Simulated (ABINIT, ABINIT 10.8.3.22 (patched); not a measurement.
## A GW chain in ABINIT: BeS (F-43m)

Wanted: ground state, empty states, screening and self-energy for BeS (F-43m).

Main program and level: ABINIT 10.8.3.22 (patched build); PBE and many-body steps on it, plane waves.

The database entry behind the starting cell differs from later determinations by our own check (0.1 to 0.3 % short, probably kX units), so it need not match the best structure at ambient conditions.

## Step 1: Set-up

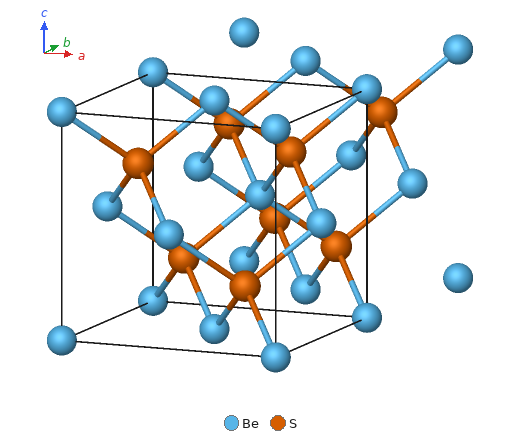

Start, viewed slightly off an axis; beryllium blue, sulfur orange. 1×2×1 cells are drawn. This picture shows the conventional cell, with its axes. Bonds to atoms that aren't drawn are left out. Some periodic images of atoms are drawn too.

As a file:

```cif
data_structure
_symmetry_space_group_name_H-M 'F-43m'
_symmetry_Int_Tables_number 216
_cell_length_a 4.8500
_cell_length_b 4.8500
_cell_length_c 4.8500
_cell_angle_alpha 90.000
_cell_angle_beta 90.000
_cell_angle_gamma 90.000
_cell_volume 114.08
loop_
_atom_site_label
_atom_site_type_symbol
_atom_site_symmetry_multiplicity
_atom_site_Wyckoff_symbol
_atom_site_fract_x
_atom_site_fract_y
_atom_site_fract_z
_atom_site_occupancy
Be1 Be 4 a 0.00000 0.00000 0.00000 1
S1 S 4 d 0.25000 0.25000 0.75000 1
```

The cell and positions come from the Crystallography Open Database and are kept as given unless a step says otherwise.

## Step 2: Ground state

This step: ABINIT 10.8.3.22 (patched build); DFT, PBE, plane waves, norm-conserving pseudopotentials.

The ground-state density comes first.

Input file run.abi:

```
acell 3*1.0 Angstrom
rprim 
  0.000000000000 2.425000000000 2.425000000000
  2.425000000000 0.000000000000 2.425000000000
  2.425000000000 2.425000000000 -0.000000000000
ntypat 2
znucl 4 16
natom 2
typat 1 2
xred 
  0.000000000000 0.000000000000 0.000000000000
  0.250000000000 0.250000000000 0.250000000000
pp_dirpath "pseudos"
pseudos "Be.upf, S.upf"
ecut 38
ngkpt 8 8 8
nshiftk 1
shiftk 0 0 0
kptopt 1
chksymbreak 0
nband 10
occopt 1
tolvrs 1e-10
nstep 60
prtwf 0
optforces 0
optstress 0
indata_prefix "in"
outdata_prefix "out"
tmpdata_prefix "tmp"
```

Command:

```bash
abinit run.abi > log
```

Numbers of over 12 decimals in the logs are rounded to 6 here.

The log of the run:

```text
.Version 10.8.3.22 of ABINIT. v10.8.2 released Aug 2026.

 Symmetries : space group F-4 3 m (#216); Bravais cF (face-center cubic)
================================================================================
 Values of the parameters that define the memory need of the present run
     intxc =       0    ionmov =       0      iscf =       7    lmnmax =       6
     lnmax =       6     mgfft =      36  mpssoang =       3    mqgrid =    3001
     natom =       2  nloc_mem =       1    nspden =       1   nspinor =       1
    nsppol =       1      nsym =      24    n1xccc =    2501    ntypat =       2
    occopt =       1   xclevel =       2
-    mband =          10        mffmem =           1         mkmem =          29
       mpw =        2180          nfft =       46656          nkpt =          29
================================================================================
  Rough estimation (10% accuracy) of disk space for files :
================================================================================

--------------------------------------------------------------------------------
------------- Echo of variables that govern the present computation ------------
--------------------------------------------------------------------------------
 -outvars: echo values of preprocessed input variables --------
            acell      1.8897261259E+00  1.8897261259E+00  1.8897261259E+00 Bohr

      chksymbreak           0
             ecut      3.80000000E+01 Hartree
-          fftalg         112

              ixc     -101130
              kpt      0.00000000E+00  0.00000000E+00  0.00000000E+00
                       1.25000000E-01  0.00000000E+00  0.00000000E+00
                       2.50000000E-01  0.00000000E+00  0.00000000E+00
                       3.75000000E-01  0.00000000E+00  0.00000000E+00
                       5.00000000E-01  0.00000000E+00  0.00000000E+00
                       1.25000000E-01  1.25000000E-01  0.00000000E+00
                       2.50000000E-01  1.25000000E-01  0.00000000E+00
                       3.75000000E-01  1.25000000E-01  0.00000000E+00
                       5.00000000E-01  1.25000000E-01  0.00000000E+00
   [... 18 further rows ...]
                      -3.75000000E-01  5.00000000E-01  1.25000000E-01
                      -2.50000000E-01  5.00000000E-01  2.50000000E-01
         kptrlatt        8    0    0      0    8    0      0    0    8
          kptrlen      5.18460405E+01
P           mkmem          29
            natom           2
            nband          10
            ngfft          36      36      36
             nkpt          29
            nstep          60
             nsym          24
           ntypat           2
              occ      2.000000  2.000000  2.000000  2.000000  2.000000  0.000000
                       0.000000  0.000000  0.000000  0.000000
        optforces           0
        optstress           0
            prtwf           0
            rprim      0.0000000000E+00  2.4250000000E+00  2.4250000000E+00
[...]
spgroup         216

           tolvrs      1.00000000E-10

             xred      0.0000000000E+00  0.0000000000E+00  0.0000000000E+00
[...]
znucl        4.00000   16.00000

================================================================================

 chkinp: Checking input parameters for consistency.

================================================================================
== DATASET  1 ==================================================================
-   mpi_nproc: 1, omp_nthreads: -1 (-1 if OMP is not activated)

--- !DatasetInfo
iteration_state: {dtset: 1, }
dimensions: {natom: 2, nkpt: 29, mband: 10, nsppol: 1, nspinor: 1, nspden: 1, mpw: 2180, }
cutoff_energies: {ecut:  38.0, pawecutdg:  -1.0, }
electrons: {nelect:   1.00000000E+01, charge:   0.00000000E+00, occopt:   1.00000000E+00, tsmear:   1.00000000E-02, }

 Real(R)+Recip(G) space primitive vectors, cartesian coordinates (Bohr,Bohr^-1):
 R(1)=  0.0000000  4.5825859  4.5825859  G(1)= -0.1091087  0.1091087  0.1091087
 R(2)=  4.5825859  0.0000000  4.5825859  G(2)=  0.1091087 -0.1091087  0.1091087
 R(3)=  4.5825859  4.5825859  0.0000000  G(3)=  0.1091087  0.1091087 -0.1091087
 Unit cell volume ucvol=  1.9246946E+02 bohr^3
 Angles (23,13,12)=  6.00000000E+01  6.00000000E+01  6.00000000E+01 degrees

 getcut: wavevector=  0.0000  0.0000  0.0000  ngfft=  36  36  36
         ecut(hartree)=     38.000   => boxcut(ratio)=   2.00180

--- Pseudopotential description ------------------------------------------------
- Be Generated using ONCVPSP code by D. R. Hamann
-  4.00000   4.00000  171031                  znucl, zion, pspdat
12 -101130 1 -1 1358                          pspcod,pspxc,lmax,lloc,mmax
     nproj     2     2     0
  pspatm : epsatm=    3.09777737
         --- l  ekb(1:nproj) -->
[...]
pspatm: atomic psp has been read  and splines computed

- S Generated using ONCVPSP code by D. R. Hamann
- 16.00000   6.00000  171031                  znucl, zion, pspdat
12 -101130 2 -1 1146                          pspcod,pspxc,lmax,lloc,mmax
     nproj     2     2     2
  pspatm : epsatm=    9.01821529
         --- l  ekb(1:nproj) -->
[...]
2   -3.547662   -0.986524
 pspatm: atomic psp has been read  and splines computed

   1.21159927E+02                                ecore*ucvol(ha*bohr**3)
--------------------------------------------------------------------------------

_setup2: Arith. and geom. avg. npw (full set) are    2154.486    2154.466

================================================================================

--- !BeginCycle
iteration_state: {dtset: 1, }
solver: {iscf: 7, nstep: 60, nline: 4, wfoptalg: 0, }
tolerances: {tolvrs: 1.00E-10, }

     iter   Etot(hartree)      deltaE(h)  residm     vres2
 ETOT  1  -25.055133766644    -2.506E+01 4.948E-02 1.829E+01
 ETOT  2  -25.069651560387    -1.452E-02 2.589E-03 1.810E+00
 ETOT  3  -25.069909014585    -2.575E-04 5.272E-04 7.820E-02
 ETOT  4  -25.069917782219    -8.768E-06 2.410E-04 1.248E-03
 ETOT  5  -25.069917860778    -7.856E-08 1.100E-04 4.469E-05
 ETOT  6  -25.069917862703    -1.925E-09 7.436E-05 8.136E-07
 ETOT  7  -25.069917862734    -3.044E-11 9.569E-05 5.788E-09
 ETOT  8  -25.069917862733     4.832E-13 6.185E-05 1.885E-10
 ETOT  9  -25.069917862735    -1.599E-12 7.665E-05 7.981E-12

 At SCF step    9       vres2   =  7.98E-12 < tolvrs=  1.00E-10 =>converged.

--- !ResultsGS
iteration_state: {dtset: 1, }
comment   : Summary of ground state results
lattice_vectors:
- [  0.0000000,   4.5825859,   4.5825859, ]
- [  4.5825859,   0.0000000,   4.5825859, ]
- [  4.5825859,   4.5825859,  -0.0000000, ]
lattice_lengths: [   6.48076,    6.48076,    6.48076, ]
lattice_angles: [ 60.000,  60.000,  60.000, ] # degrees, (23, 13, 12)
lattice_volume:   1.9246946E+02
convergence: {deltae: -1.599E-12, res2:  7.981E-12, residm:  7.665E-05, diffor:  0.000E+00, }
etotal    :  -2.50699179E+01
entropy   :   0.00000000E+00
fermie    :   1.40452550E-01
cartesian_stress_tensor: null
pressure_GPa: null
xred      :
- [  0.0000E+00,   0.0000E+00,   0.0000E+00, Be]
- [  2.5000E-01,   2.5000E-01,   2.5000E-01,  S]
cartesian_forces: null
force_length_stats: {min: null, max: null, mean: null, }

 Integrated electronic density in atomic spheres:
 ------------------------------------------------
 Atom  Sphere_radius  Integrated_density
    1        2.00000          3.18984406
    2        2.00000          4.04088644
================================================================================

 ----iterations are completed or convergence reached----

 Mean square residual over all n,k,spin=   36.626E-08; max=  76.654E-06
 reduced coordinates (array xred) for    2 atoms
       0.000000000000      0.000000000000      0.000000000000
       0.250000000000      0.250000000000      0.250000000000
 rms dE/dt=  0.0000E+00; max dE/dt=  0.0000E+00; dE/dt below (all hartree)
    1       0.000000000000      0.000000000000      0.000000000000
    2       0.000000000000      0.000000000000      0.000000000000

 cartesian coordinates (angstrom) at end:
    1      0.000000     0.000000     0.000000
    2      1.212500     1.212500     1.212500
 length scales=  1.889726125908  1.889726125908  1.889726125908 bohr
              =  1.000000000000  1.000000000000  1.000000000000 angstroms
 prteigrs : about to open file out_EIG
 Fermi (or HOMO) energy (hartree) =   0.14045   Average Vxc (hartree)=  -0.36590
 Eigenvalues (hartree) for nkpt=  29  k points:
 kpt#   1, nband= 10, wtk=  0.00195, kpt=  0.0000  0.0000  0.0000 (reduced coord)
  -3.49631   -0.36259    0.14045    0.14045    0.14045    0.34860    0.34860    0.34860
   0.35691    0.60540
 prteigrs : prtvol=0 or 1, do not print more k-points.

--- !EnergyTerms
iteration_state     : {dtset: 1, }
comment             : Components of total free energy in Hartree
kinetic             :  1.25773700079126E+01
hartree             :  3.78764935373911E+00
xc                  : -5.64138539611636E+00
Ewald energy        : -1.51064138871186E+01
psp_core            :  6.29502088146515E-01
local_psp           : -1.39704399532399E+01
non_local_psp       : -7.34620007605828E+00
total_energy        : -2.50699178627350E+01
total_energy_eV     : -6.82187218117900E+02
band_energy         : -7.38339146156937E+00

== END DATASET(S) ==============================================================
================================================================================

 -outvars: echo values of variables after computation  --------
           etotal     -2.5069917863E+01
            nband          10
             nkpt          29
          spgroup         216
 [... the other variables as echoed above ...]

 Calculation completed.
```

Wall time 21 s (1 MPI rank of Intel Xeon Platinum 8375C at 2.90GHz (Ice Lake), shared host); peak memory 0.08 GiB.

Numbers from this step:

| Item | Value |
| --- | --- |
| total energy | -682.1872 eV |
| gap | 3.114 eV |
| k of the valence top | 0, 0, 0 |
| k of the conduction bottom | 0.5, 0.5, 0 |
| least direct gap | 5.664 eV |

The gap is indirect, with the least direct gap 2.55 eV higher.

(Continued in part 2 of 3.)

[Paths, hosts, dates, memory and timing lines, banners, echoed tables and standing remarks are left out of the program output.]

[Logs are printed without paths, hosts, clocks, repeated set-up lines and the standing remarks that a program may print on its own settings, such as how far it seeks lower states.]

[Runs of the session that timed out or met a known fault of the program may be left out.]

[Hosts, paths, dates, database ids (printed as entryN), source tags and the programs' standing remarks are cut or masked in the printed files.]

[G0W0 gaps are taken among the corrected bands and points alone; a level outside them can change the order at an edge.]

[Where the unnamed code stands beside ABINIT at settings called matched, ABINIT's density can come from a denser mesh and the files from another edition; pairs whose starting gaps differed by over 0.03 eV were left out, so agreement reads better than it is.]
